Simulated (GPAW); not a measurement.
## Near-edge structure at the Se K edge of MgSe (Fm-3m)

Aim: the near-edge shape at the Se K edge of MgSe (Fm-3m), and what the core hole does to it.

Calculated with GPAW 26.7.0; X-ray absorption from dipole matrix elements to empty bands, plane-wave PAW revPBE.

The database entry behind the starting cell differs from later determinations by our own check (0.1 to 0.3 % short, probably kX units), so it need not match the best structure at ambient conditions.

### 1. Set-up

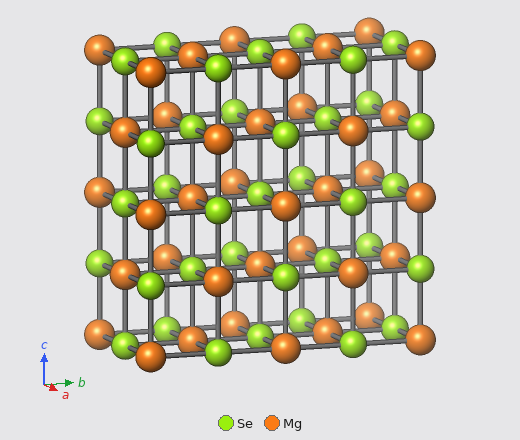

The starting structure, seen slightly off an axis (selenium green, magnesium orange). 1×2×2 cells are drawn. This picture shows the conventional cell, with its axes. Some periodic images of atoms are drawn too.

Coordinates:

```xyz
2
Lattice="0.0000 2.7255 2.7255 2.7255 0.0000 2.7255 2.7255 2.7255 0.0000" Properties=species:S:1:pos:R:3 pbc="T T T"
Se    2.7255    2.7255    2.7255
Mg    0.0000    0.0000    0.0000
```

### 2. Ground state of the crystal

The ground state comes first: it tells whether the system has a gap, which decides how the excited electron is treated.

The input, scf.py:

```python
import numpy as np
from ase import Atoms
from ase.parallel import parprint, paropen
from gpaw import GPAW, PW, FermiDirac, Mixer, MixerDif, setup_paths
from gpaw.test import gen
setup_paths.insert(0, '.')
gen('Se', name='nch1s', xcname='revPBE', corehole=(1, 0, 0), write_xml=True)
from gpaw.mpi import world
world.barrier()

atoms = Atoms('SeMg',
    cell=[[0, 2.7255, 2.7255],
     [2.7255, 0, 2.7255],
     [2.7255, 2.7255, 0]],
    scaled_positions=[[0.5, 0.5, 0.5],
     [0, 0, 0]],
    pbc=True)
atoms.calc = calc = GPAW(legacy_gpaw=True, mode=PW(430, force_complex_dtype=True), xc='revPBE', setups={0: 'nch1s'},
    kpts={'size': (8, 8, 8), 'gamma': True}, occupations=FermiDirac(0.05),
    charge=0, mixer=Mixer(0.1, 5, 50), maxiter=150,
    convergence={'density': 0.0001, 'eigenstates': 1e-6}, txt='scf.txt')
energy = atoms.get_potential_energy() + calc.get_reference_energy()
ef = calc.get_fermi_level()
out = dict(energy=energy, fermi=ef, forces=atoms.get_forces().tolist())
parprint(f'all-electron energy {energy:.4f} eV, Fermi level {ef:.4f} eV')
ev = np.array([[calc.get_eigenvalues(k, s) for k in range(len(calc.get_ibz_k_points()))] for s in range(calc.get_number_of_spins())])
out['homo'], out['lumo'], out['counts'] = ev[ev < ef].max(), ev[ev > ef].min(), sorted(set((ev < ef).sum((0, 2)).tolist()))
out['filled'] = (ev[:, 0] < ef).sum(1).tolist()
import json
with paropen('out.json', 'w') as f:
    json.dump(out, f)
```

Command:

```bash
$ OMP_NUM_THREADS=1 mpirun -n 4 gpaw python scf.py
```

Numbers of over 12 decimals in the logs are rounded to 6 here.

The program printed:

```text
Input parameters:
  convergence: {density: 0.0001,
                eigenstates: 1e-06}
  kpts: {gamma: True,
         size: (8, 8, 8)}
  maxiter: 150
  mixer: {backend: pulay,
          beta: 0.1,
          method: separate,
          nmaxold: 5,
          weight: 50}
  mode: {ecut: 430.0,
         force_complex_dtype: True,
         name: pw}
  occupations: {fixmagmom: False,
                name: fermi-dirac,
                width: 0.05}
  setups: {0: nch1s}
  xc: revPBE

Initialize ...

[... PAW data sets ...]

Reference energy: -71559.966176  # eV

Spin-paired calculation

[... convergence settings ...]
Symmetries present (total): 48
  [... symmetry matrices ...]

512 k-points: 8 x 8 x 8 Monkhorst-Pack grid + [1/16,1/16,1/16]
29 k-points in the irreducible part of the Brillouin zone
       k-points in crystal coordinates                weights
   0:     0.00000000    0.00000000    0.00000000          1/512
   1:     0.12500000    0.12500000    0.00000000          6/512
   2:     0.12500000    0.12500000    0.12500000          8/512
   3:     0.25000000    0.12500000    0.12500000         12/512
   4:     0.25000000    0.25000000    0.00000000          6/512
   5:     0.25000000    0.25000000    0.12500000         24/512
   6:     0.25000000    0.25000000    0.25000000          8/512
   7:     0.37500000    0.25000000   -0.37500000         24/512
   8:     0.37500000    0.25000000    0.12500000         24/512
   9:     0.37500000    0.25000000    0.25000000         24/512
          ...
  28:     0.50000000    0.50000000    0.50000000          4/512

Wave functions: Plane wave expansion
  Cutoff energy: 430.000 eV
  Number of coefficients (min, max): 790, 869
  Pulay-stress correction: 0.000000 eV/Ang^3 (de/decut=0.000000)
  Using FFTW library
  Wavefunction extrapolation:
    Improved wavefunction reuse through dual PAW basis

Occupation numbers: Fermi-Dirac:
  width: 0.0500  # eV

Eigensolver
   Davidson(niter=2)

Densities:
  Coarse grid: 20*20*20 grid
  Fine grid: 40*40*40 grid
  Total Charge: 0.000000

Density mixing:
  Method: separate
  Backend: pulay
  Linear mixing parameter: 0.1
  old densities: 5
  Width of damping distribution: 1.1
  Damping of long wavelength oscillations: 50

[... Hamiltonian set-up ...]
Number of atoms: 2
Number of atomic orbitals: 12
Number of bands in calculation: 12
Number of valence electrons: 16
Bands to converge: occupied

... initialized

Initializing position-dependent things.

Density initialized from atomic densities
Creating initial wave functions:
  12 bands from LCAO basis set

                Se

       Mg

Atomic positions and initial magnetic moments

Positions:
   0 Se     2.725500    2.725500    2.725500    ( 0.0000,  0.0000,  0.0000)
   1 Mg     0.000000    0.000000    0.000000    ( 0.0000,  0.0000,  0.0000)

Unit cell:
           periodic     x           y           z      points  spacing
  1. axis:    yes    0.000000    2.725500    2.725500    20     0.1574
  2. axis:    yes    2.725500    0.000000    2.725500    20     0.1574
  3. axis:    yes    2.725500    2.725500    0.000000    20     0.1574

  Lengths:   3.854439   3.854439   3.854439
  Angles:   60.000000  60.000000  60.000000

Effective grid spacing dv^(1/3) = 0.1717

iter:   1    -7.226212
iter:   2    -7.166521   -0.65  -1.18
iter:   3    -7.043210   -1.16  -1.25
iter:   4    -7.047692   -1.88  -1.68
iter:   5    -7.056577   -2.12  -1.78
iter:   6    -7.055707   -2.75  -2.45
iter:   7    -7.055837c  -4.19  -2.90
iter:   8    -7.055594c  -4.70  -2.80
iter:   9    -7.055597c  -5.89  -3.67
iter:  10    -7.055599c  -5.94  -3.75
iter:  11    -7.055596c  -6.77c -3.76
iter:  12    -7.055596c  -7.28c -4.31c

Converged after 12 iterations.

Dipole moment: (0.000000, 0.000000, 0.000000) |e|*Ang

Energy contributions relative to reference atoms: (reference = -71559.966176)

Kinetic:        +11.853046
Potential:       -9.859209
External:        +0.000000
XC:              -8.970881
Entropy (-ST):   -0.000000
Local:           -0.078552
SIC:             +0.000000
--------------------------
Free energy:     -7.055596
Extrapolated:    -7.055596

Showing only first 2 kpts
 Kpt  Band  Eigenvalues  Occupancy
  0     6      5.03436    2.00000
  0     7      5.03436    2.00000
  0     8      7.78041    0.00000
  0     9     12.48553    0.00000

  1     6      4.68316    2.00000
  1     7      4.68317    2.00000
  1     8      9.12521    0.00000
  1     9     12.71413    0.00000

Fermi level: 5.98674

Gap: 1.938 eV
Transition (v -> c):
  (s=0, k=0, n=7, [0.00, 0.00, 0.00]) -> (s=0, k=24, n=8, [0.50, 0.50, 0.00])
Direct/indirect transitions are different
Direct gap: 2.746 eV
Transition at: (s=0, k=0, n=7, [0.00, 0.00, 0.00])

Forces in eV/Ang:
  0 Se    0.00000   -0.00000   -0.00000
  1 Mg   -0.00000   -0.00000   -0.00000
Scalar-relativistic atomic revPBE calculation for Se (Selenium, Z=34)
Core hole in 1s state (1s occupation: 2.0)
600 radial gridpoints.
|------------------------------------------------|
|------------------------------------------------|
[... the atom generator's iteration count ...]

Energy contributions:
-------------------------
Kinetic:    +2477.971916
XC:           -87.964052
Potential:  -4819.436766
-------------------------
Total:      -2429.428902

state      eigenvalue         ekin         rmax
-----------------------------------------------
1s^2.0 :  -459.271306   587.321016        0.029
2s^2.0 :   -59.039756   114.360491        0.164
2p^6.0 :   -51.947080   111.146233        0.132
3s^2.0 :    -7.844713    26.896934        0.502
3p^6.0 :    -5.622153    24.298796        0.500
3d^10.0:    -1.950171    19.203184        0.453
4s^2.0 :    -0.632740     3.600676        1.515
4p^4.0 :    -0.237876     2.227917        1.813
-----------------------------------------------
(units: Bohr and Hartree)

Generating PAW setup
Kinetic energy of the core from tauc = 2492.509997644418
Cutoffs:
rc(s)=1.600
rc(p)=1.900
rc(d)=1.600
rc(vbar)=1.440
rc(comp)=1.600
rc(nct)=1.900

Kinetic energy of the core states: 2461.858897
Charge: 0.0
Core electrons: 28.0
Valence electrons: 6.0
Pseudo-core charge: 1.075173
Shape function alpha=3.906
Pseudo-electron charge 7.361945
state    eigenvalue         norm
--------------------------------
4s(2) :    -0.632740     1.089437
*s    :     0.367260
4p(4) :    -0.237876     1.026974
*p    :     0.762124
*d    :     0.000000
--------------------------------

Diagonalizing with gridspacing h=0.050

state   all-electron     PAW
-------------------------------
4s:      -0.632740    -0.633239
4p:      -0.237876    -0.238247
*d:                    0.036915
*f:                    0.071179
-------------------------------
all-electron energy -71567.0218 eV, Fermi level 5.9867 eV
```

Wall time 5.2 s (4 MPI ranks of Intel Xeon Platinum 8488C (Sapphire Rapids), shared host); peak memory 0.17 GiB; 19 s of CPU time.

The mesh shows a gap of 1.94 eV, so the hole is first treated in a charged cell, without the excited electron.

### 3. Spectrum without a core hole, Se atom 1

This cheap baseline ignores the attraction of the hole: it shows the absorber's empty states as they are in the ground state. The data set with a hole of occupation 0 only carries the core orbital.

The absorber has 6 Mg at 2.73 Å (octahedral, site symmetry m-3m).

The input, xas.py:

```python
import numpy as np
from ase import Atoms
from ase.parallel import parprint, paropen
from gpaw import GPAW, PW, FermiDirac, Mixer, MixerDif, setup_paths
from gpaw.test import gen
setup_paths.insert(0, '.')
gen('Se', name='nch1s', xcname='revPBE', corehole=(1, 0, 0), write_xml=True)
from gpaw.mpi import world
world.barrier()

atoms = Atoms('SeMg',
    cell=[[0, 2.7255, 2.7255],
     [2.7255, 0, 2.7255],
     [2.7255, 2.7255, 0]],
    scaled_positions=[[0.5, 0.5, 0.5],
     [0, 0, 0]],
    pbc=True)
atoms.calc = calc = GPAW(legacy_gpaw=True, mode=PW(430, force_complex_dtype=True), xc='revPBE', setups={0: 'nch1s'},
    kpts={'size': (8, 8, 8), 'gamma': True}, occupations=FermiDirac(0.02),
    charge=0, mixer=Mixer(0.1, 5, 50), maxiter=150,
    convergence={'density': 0.0001, 'eigenstates': 1e-6}, txt='scf.txt')
energy = atoms.get_potential_energy() + calc.get_reference_energy()
ef = calc.get_fermi_level()
out = dict(energy=energy, fermi=ef, forces=atoms.get_forces().tolist())
parprint(f'all-electron energy {energy:.4f} eV, Fermi level {ef:.4f} eV')
ev = np.array([[calc.get_eigenvalues(k, s) for k in range(len(calc.get_ibz_k_points()))] for s in range(calc.get_number_of_spins())])
out['homo'], out['lumo'], out['counts'] = ev[ev < ef].max(), ev[ev > ef].min(), sorted(set((ev < ef).sum((0, 2)).tolist()))
out['filled'] = (ev[:, 0] < ef).sum(1).tolist()

from ase.units import Ha
from gpaw.xas import dipole_matrix_elements
nb = int(calc.get_number_of_electrons() / 2) + 27
top = nb
nscf = calc.fixed_density(kpts={'size': (6, 6, 6), 'gamma': True},
    convergence={'eigenstates': 1.0}, txt='nscf.txt')
nscf.diagonalize_full_hamiltonian(nbands=nb)
cell = atoms.cell.array
ops = [cell.T @ U.T @ np.linalg.inv(cell.T) for U in nscf.wfs.kd.symmetry.op_scc]
filled = [8]  # bands filled in the ground state, by spin
E = np.arange(-25, 34, 0.1)
fwhm = np.interp(E, [4, 25], [2.33, 3.5])
Y, X, zero, highest = 0, 0, 1e9, 1e9
for spin in range(nscf.get_number_of_spins()):
    wfs = nscf.wfs
    mine = wfs.bd.get_slice()  # this rank's bands
    A = dipole_matrix_elements(wfs.setups[0])
    eps = np.zeros((wfs.kd.nibzkpts, nb))
    d = np.zeros((3, A.shape[1], wfs.kd.nibzkpts, nb), complex)
    for kpt in wfs.kpt_u:
        if kpt.s == spin and 0 in kpt.P_ani:
            eps[kpt.k, mine] = kpt.eps_n * Ha
            d[:, :, kpt.k, mine] = (kpt.weight * wfs.nspins / 2) ** 0.5 * np.inner(A, kpt.P_ani[0])
    world.sum(eps)
    world.sum(d)
    T = np.einsum('amkn,bmkn->abkn', d, d.conj()).real
    T = sum(np.einsum('ai,ijkn,bj->abkn', R, T, R) for R in ops) / len(ops)
    empty = np.ones_like(eps, bool) & (np.arange(nb) >= filled[spin])
    zero, highest = min(zero, eps[empty].min()), min(highest, eps[:, top - 1].min())
    lines = [(eps, T, empty)] if spin == 0 else lines + [(eps, T, empty)]
for eps, T, empty in lines:
    f = np.einsum('aakn->akn', T).reshape(3, -1)
    x = eps.ravel() - zero
    w = np.interp(x, E, fwhm) / 2.35482
    g = np.exp(-0.5 * ((E[:, None] - x) / w) ** 2) / (w * (2 * np.pi) ** 0.5)
    Y = Y + (f * empty.ravel()) @ g.T
    X = X + (f * ~empty.ravel()) @ g.T
out.update(E=E.round(2).tolist(), xas=Y.tolist(), xes=X.tolist(), zero=zero, valid=highest - zero, nk=len(eps), nb=nb)
for i in range(0, len(E), 10):
    parprint(f'{E[i]:7.2f}', *(f'{v:10.3e}' for v in Y[:, i]))
import json
with paropen('out.json', 'w') as f:
    json.dump(out, f)
```

Command:

```bash
$ OMP_NUM_THREADS=1 mpirun -n 4 gpaw python xas.py
```

The program printed:

```text
Input parameters:
  convergence: {density: 0.0001,
                eigenstates: 1e-06}
  kpts: {gamma: True,
         size: (8, 8, 8)}
  maxiter: 150
  mixer: {backend: pulay,
          beta: 0.1,
          method: separate,
          nmaxold: 5,
          weight: 50}
  mode: {ecut: 430.0,
         force_complex_dtype: True,
         name: pw}
  occupations: {fixmagmom: False,
                name: fermi-dirac,
[...]
*p    :     0.762124
*d    :     0.000000
--------------------------------

Diagonalizing with gridspacing h=0.050

state   all-electron     PAW
-------------------------------
4s:      -0.632740    -0.633239
4p:      -0.237876    -0.238247
*d:                    0.036915
*f:                    0.071179
-------------------------------
all-electron energy -71567.0218 eV, Fermi level 5.6937 eV
[...]
32.00  7.271e-08  7.271e-08  7.271e-08
  33.00  6.936e-08  6.936e-08  6.936e-08
[key lines of the parts left out:]
Converged after 12 iterations.
Dipole moment: (0.000000, 0.000000, 0.000000) |e|*Ang
Free energy:     -7.055596
Fermi level: 5.69372
```

The job ended after 8.8 s (4 MPI ranks; peak memory 0.25 GiB).

The Se K spectrum, Se atom 1, no core hole (energy from the lowest empty level; intensity scaled to a mean of 1 over the first 20 eV):

```csv
E (eV),intensity
-2.0,0.00
-0.5,0.02
1.0,0.17
2.5,0.62
4.0,0.98
5.5,1.22
7.0,1.78
8.5,1.43
10.0,1.22
11.5,0.97
13.0,0.71
14.5,0.66
16.0,1.13
17.5,1.34
19.0,0.91
20.5,0.69
22.0,0.79
23.5,0.79
25.0,0.63
26.5,0.63
28.0,0.83
29.5,0.96
31.0,0.86
```

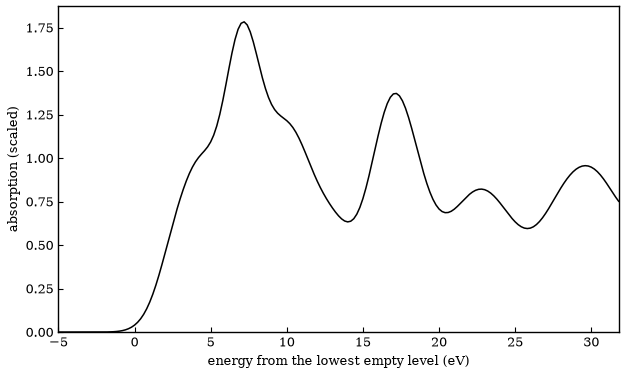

The Se K edge, Se atom 1, no core hole: main maxima at 7.2, 17.2 and 29.6 eV.

Main maxima below 30 eV (height): 7.2 eV (1.78), 17.2 eV (1.37), 22.8 eV (0.82) and 29.6 eV (0.96). A K edge sees empty p states on the absorber.

The same matrix elements for filled bands give the Se K emission of Se atom 1 (ground-state approximation; energy from the lowest empty level, largest value 1):

```csv
E (eV),emission
-24.0,0.00
-22.5,0.00
-21.0,0.00
-19.5,0.00
-18.0,0.00
-16.5,0.00
-15.0,0.00
-13.5,0.00
-12.0,0.00
-10.5,0.00
-9.0,0.00
-7.5,0.10
-6.0,0.43
-4.5,0.76
-3.0,0.98
-1.5,0.37
0.0,0.02
1.5,0.00
3.0,0.00
```

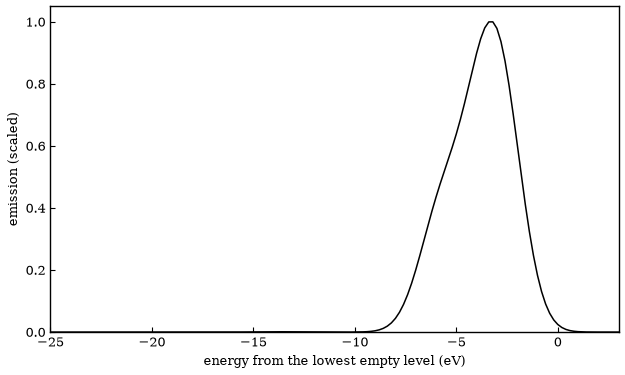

X-ray emission from the filled bands.

Emission maxima: -3.2 eV (1.00).

### 4. Reference energy of the supercell

The photon energy needs a difference of total energies, so the cell and mesh of the coming hole run are first run without a hole.

scf.py, as its differences from that of step 2:

```diff
@@ -10,11 +10,17 @@
 
-atoms = Atoms('SeMg',
-    cell=[[0, 2.7255, 2.7255],
-     [2.7255, 0, 2.7255],
-     [2.7255, 2.7255, 0]],
+atoms = Atoms('Se4Mg4',
+    cell=[[0, -5.451, 0],
+     [-5.451, 0, 0],
+     [0, 0, -5.451]],
     scaled_positions=[[0.5, 0.5, 0.5],
-     [0, 0, 0]],
+     [0, 0.5, 0],
+     [0.5, 0, 0],
+     [0, 0, 0.5],
+     [0, 0, 0],
+     [0.5, 0, 0.5],
+     [0, 0.5, 0.5],
+     [0.5, 0.5, 0]],
     pbc=True)
 atoms.calc = calc = GPAW(legacy_gpaw=True, mode=PW(430, force_complex_dtype=True), xc='revPBE', setups={0: 'nch1s'},
-    kpts={'size': (8, 8, 8), 'gamma': True}, occupations=FermiDirac(0.05),
+    kpts={'size': (4, 4, 4), 'gamma': True}, occupations=FermiDirac(0.02),
     charge=0, mixer=Mixer(0.1, 5, 50), maxiter=150,
```

Command:

```bash
$ OMP_NUM_THREADS=1 mpirun -n 4 gpaw python scf.py
```

The program printed:

```text
Input parameters:
  convergence: {density: 0.0001,
                eigenstates: 1e-06}
  kpts: {gamma: True,
         size: (4, 4, 4)}
  maxiter: 150
  mixer: {backend: pulay,
          beta: 0.1,
          method: separate,
          nmaxold: 5,
          weight: 50}
  mode: {ecut: 430.0,
         force_complex_dtype: True,
         name: pw}
  occupations: {fixmagmom: False,
                name: fermi-dirac,
[...]
4s(2) :    -0.632740     1.089437
*s    :     0.367260
4p(4) :    -0.237876     1.026974
*p    :     0.762124
*d    :     0.000000
--------------------------------

Diagonalizing with gridspacing h=0.050

state   all-electron     PAW
-------------------------------
4s:      -0.632740    -0.633239
4p:      -0.237876    -0.238247
*d:                    0.036915
*f:                    0.071179
-------------------------------
all-electron energy -286268.0848 eV, Fermi level 5.6938 eV
[key lines of the parts left out:]
Converged after 13 iterations.
Dipole moment: (-0.000000, -0.000000, -0.000000) |e|*Ang
Free energy:    -28.222702
Fermi level: 5.69379
```

Elapsed: 9.9 s, on 4 MPI ranks; peak memory 0.19 GiB.

Reference energy: -286268.085 eV with the cores included.

(Part 1 of 3 ends here.)

[Banner, clock and machine lines of the logs are left out without a mark of their own.]

[Logs are printed without paths, hosts, clocks, repeated set-up lines and the standing remarks that a program may print on its own settings, such as how far it seeks lower states.]

[Hosts, paths, dates, database ids (printed as entryN), source tags and the programs' standing remarks are cut or masked in the printed files.]

[Lists of maxima count a maximum above −3 eV only where it reaches 4 % of the highest in the window and stands out from its surroundings by 2 % of it (1.5 % where it reaches 55 %); shoulders and weaker maxima are passed over, and of the rest the first, up to two pre-edge ones and the few strongest are named.]
